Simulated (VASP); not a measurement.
# Bands of AuSb₂ along high-symmetry lines

AuSb₂ (space group Fm3̄m, No. 225), a = 6.656 Å. The bands below were calculated in VASP with the PBE functional and spin–orbit coupling (8 × 8 × 8 k-points). Zero is the Fermi level.

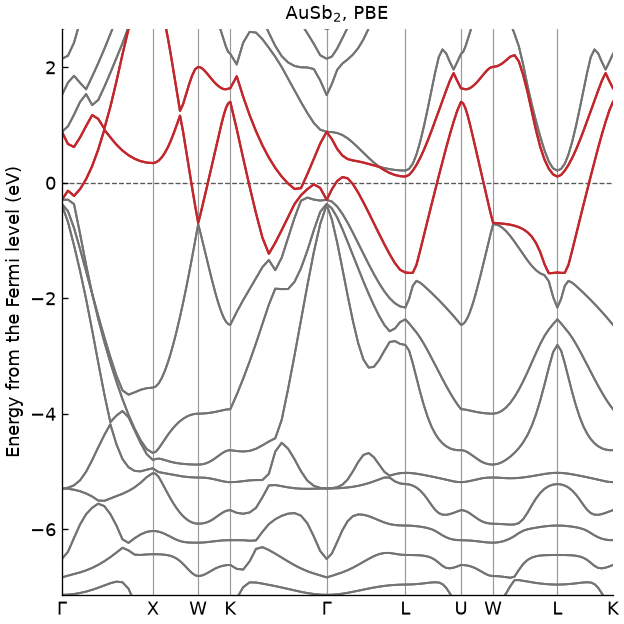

Two bands cross the Fermi level on these lines, each for both spins, so there is no gap. The lowest of them runs from −1.57 eV between L and W (about 13 % of the way from L) to 1.40 eV at K and U. Another, higher up, runs from −0.11 eV between Γ and K (about 33 % of the way from Γ) to 3.25 eV at X.

Measured cost: 88 s on 4 MPI ranks of Intel Xeon 6975P-C (Granite Rapids), shared host (VASP, SCF and bands, PBE, spin-orbit, Sb2Au, 3 atoms, k-mesh 8×8×8, cutoff 400 eV).
